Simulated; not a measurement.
# Atoms in ScCl₃

ScCl₃, trigonal, space group R3̄ (No. 148), with a = 6.344 Å and c = 17.578 Å. Cell and atoms were relaxed with r²SCAN with rVV10 dispersion.

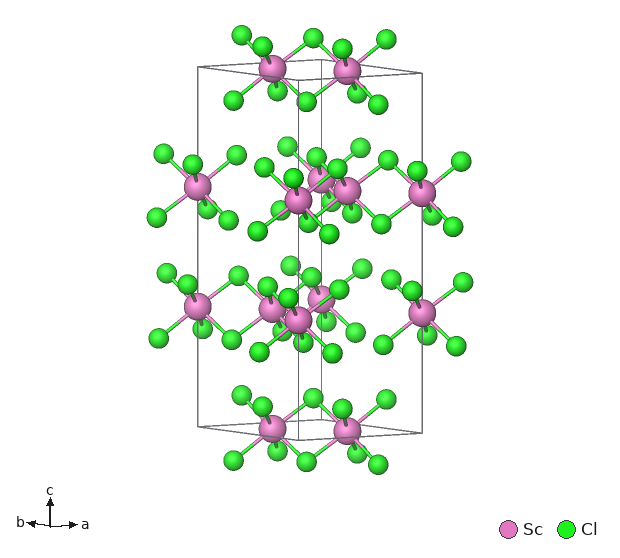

Thin lines mark the conventional cell. Atoms beyond the cell are drawn where they complete the neighbours of those inside.

**How many Cl atoms surround each Sc, and how are they arranged?** Six Cl, at the corners of an octahedron, 2.49 Å away.

**And seen from Cl: to which atoms is it bound?** To two Sc.

**Which formula do these two numbers give?** Each Sc has 6 bonds to Cl and each Cl has 2 to Sc, so there are 6/2 = 3 Cl for each Sc: ScCl₃.

Cost of the run (cell relaxation, r2SCAN+rVV10, ScCl3, 8 atoms, k-mesh 6×6×6, cutoff 500 eV): 64 s of wall time on 4 threads of Intel Xeon Platinum 8488C (Sapphire Rapids), shared host.
